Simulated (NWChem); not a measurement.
# B3LYP/6-31G(d) (spherical functions) run of OF2 (oxygen difluoride)

What is the vertical ionisation energy of OF2 (oxygen difluoride) at B3LYP/6-31G* (spherical functions)? 

The results are computed with NWChem 7.3.0.

2 further runs of the same task are left out: 2 set aside as unsound or not needed.

**The experiment to reproduce.**

From NIST CCCBDB, for the gas: dipole moment 0.3 D.

The runs below are set against these values where they give the same quantity.

## 1. The structure to begin with

OF2 has 3 atoms, charge 0, and is taken as a singlet. As SMILES, `FOF`. The shape is that of a PBE0-D4/def2-TZVP optimisation.

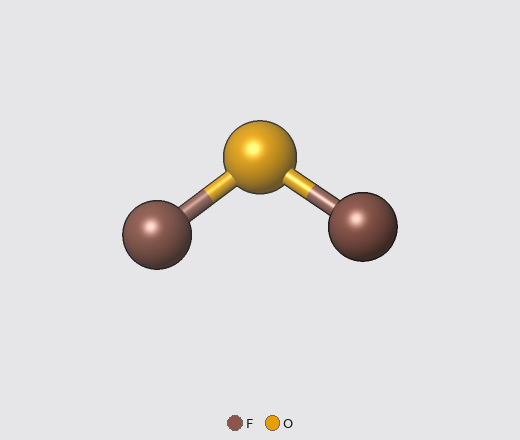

The structure, seen from a chosen angle (fluorine brown, oxygen amber).

## 2. Energy and gradient at B3LYP/6-31G(d) (spherical functions)

The input, run.py:

```python
from ase import Atoms
from ase.calculators.nwchem import NWChem

system = Atoms(['F', 'O', 'F'], positions=[
    [0.953290, -0.339960, 0.488270],
    [0.000520, 0.563910, 0.062040],
    [-0.953810, -0.223960, -0.550310],
])

calc = NWChem(
    label='calc',
    theory='dft',
    memory='2200 mb',
    basis='6-31G*',
    basispar='spherical bse',
    dft={'xc': 'b3lyp', 'mult': '1', 'grid': 'xfine', 'convergence': 'energy 1e-08', 'iterations': '100', 'mulliken': None},
)
system.calc = calc

forces = system.get_forces()
print("Total energy (eV):", round(system.get_potential_energy(), 6))
print("forces (eV/A):")
for s, f in zip(system.symbols, forces):
    print(f"{s:2s} {f[0]:10.5f} {f[1]:10.5f} {f[2]:10.5f}")
print("dipole (e A):", system.get_dipole_moment().round(4))
```

Started as:

```
$ export ASE_NWCHEM_COMMAND="nwchem PREFIX.nwi > PREFIX.nwo"
$ python run.py
```

Standard output:

```text
Total energy (eV): -7473.444443
forces (eV/A):
F     0.82759   -0.71024    0.37841
O     0.00098    1.31954    0.14506
F    -0.82862   -0.60930   -0.52348
dipole (e A): [0.     0.0354 0.0039]
```

The calculator wrote calc.nwi:

```
title "calc"

permanent_dir calc

scratch_dir calc

start calc

geometry units angstrom nocenter noautosym noautoz
  F  9.5328999999999997e-01 -3.3995999999999998e-01 4.8826999999999998e-01
  O  5.1999999999999995e-04 5.6391000000000002e-01 6.2039999999999998e-02
  F  -9.5381000000000005e-01 -2.2395999999999999e-01 -5.5030999999999997e-01
end

memory 2200 mb

basis spherical bse noprint
   * library 6-31G*
end

dft
  xc b3lyp
  mult 1
  grid xfine
  convergence energy 1e-08
  iterations 100
  mulliken
end

task dft gradient
```

calc.nwo, cut to the lines that bear on the results:

```text
[...]
      One electron energy =     -530.521961901619
[... 1 line left out ...]
    Exchange-Corr. energy =      -29.345899816078
[... 6 lines left out ...]
                       DFT Final Molecular Orbital Analysis
[... 352 lines left out ...]
          Convergence on density requested:  1.00D-05
[...]
  wavefunction    = closed shell
                         DFT ENERGY GRADIENTS
    atom               coordinates                        gradient
                 x          y          z           x          y          z
   1 F       1.801457  -0.642431   0.922697   -0.016094   0.013812  -0.007359
   2 O       0.000983   1.065635   0.117239   -0.000019  -0.025661  -0.002821
   3 F      -1.802440  -0.423223  -1.039935    0.016114   0.011849   0.010180
[...]
```

Run time: 4.2 s. Hardware: 1 thread of Intel Xeon 6975P-C (Granite Rapids), shared host; peak memory 0.12 GiB.

## 3. The doublet cation: a single-point energy at UB3LYP/6-31G(d) (spherical functions)

The input, input.nw:

```
start input
title "oxygen difluoride"
memory 2200 mb
charge 1

geometry units angstrom noautosym nocenter noautoz
   F      0.953290    -0.339960     0.488270
   O      0.000520     0.563910     0.062040
   F     -0.953810    -0.223960    -0.550310
end

basis "ao basis" spherical bse
   * library 6-31G*
end

dft
   xc b3lyp
   mult 2
   grid xfine
   convergence energy 1e-08
   iterations 100
   mulliken
   noprint "final vectors analysis"
end

task dft
```

Started as:

```
$ nwchem input.nw > input.out
```

Standard output:

```text
[...]
          Wavefunction type:  spin polarized.
          No. of atoms     :     3
          No. of electrons :    25
[...]
          Charge           :     1
          Spin multiplicity:     2
[...]
          AO basis - number of functions:    42
[...]
              XC Information
              --------------
                         B3LYP Method XC Potential
                     Hartree-Fock (Exact) Exchange  0.200
                        Slater Exchange Functional  0.800 local
                    Becke 1988 Exchange Functional  0.720 non-local
              Lee-Yang-Parr Correlation Functional  0.810
                  VWN I RPA Correlation Functional  0.190 local
[...]
 d= 0,ls=0.0,diis     1   -273.8848251954 -3.49D+02  2.46D-02  7.98D-01     0.9
[...]
 d= 0,ls=0.0,diis    13   -274.1720739502 -9.03D-10  3.41D-07  1.82D-10     8.5
[...]
         Total DFT energy =     -274.172073950194
      One electron energy =     -519.710267832395
           Coulomb energy =      199.414560474403
    Exchange-Corr. energy =      -28.775698346371
 Nuclear repulsion energy =       74.899331754170
[...]
      Total Density - Mulliken Population Analysis
     ---------------------------------------------
    Atom       Charge   Shell Charges
 -----------   ------   -------------------------------------------------------
    1 F    9     8.83   2.00  1.01  3.15  1.00  1.65  0.03
    2 O    8     7.33   2.00  1.09  2.49  0.79  0.89  0.06
    3 F    9     8.83   2.00  1.01  3.15  1.00  1.65  0.03
[...]
      <S2> =      0.7533 (Exact =     0.7500)
[...]
```

It took 9 s on 1 thread of Intel Xeon 6975P-C (Granite Rapids), shared host; peak memory 0.12 GiB.

## 4. Summary of results

At B3LYP/6-31G* (spherical functions):

```
                                          quantity          value
                         singlet OF2: total energy  -274.64402 Eh
                        singlet OF2: dipole moment         0.17 D
                          singlet OF2: HOMO energy       -8.79 eV
                          singlet OF2: LUMO energy       -1.76 eV
                        singlet OF2: HOMO–LUMO gap        7.02 eV
             singlet OF2: largest force on an atom     1.327 eV/Å
                      doublet cation: total energy  -274.17207 Eh
                              doublet cation: ⟨S²⟩          0.753
vertical ionisation energy (to the doublet cation)      12.842 eV
```

What this shows: Removing an electron at fixed nuclei costs 12.84 eV (1239 kJ/mol). The largest force (singlet OF2) is 1.33 eV/Å: the shape isn't a stationary point for this species at this level. −ε(HOMO) before ionisation, 8.79 eV, is 4.06 eV below this ionisation energy. Mulliken charges (singlet OF2) run from -0.13 on F1 to +0.26 on O2. At B3LYP/6-31G*: Experiment gives 0.30 D for the dipole moment (NIST CCCBDB), so the computed value is 0.13 D (43 %) too low.
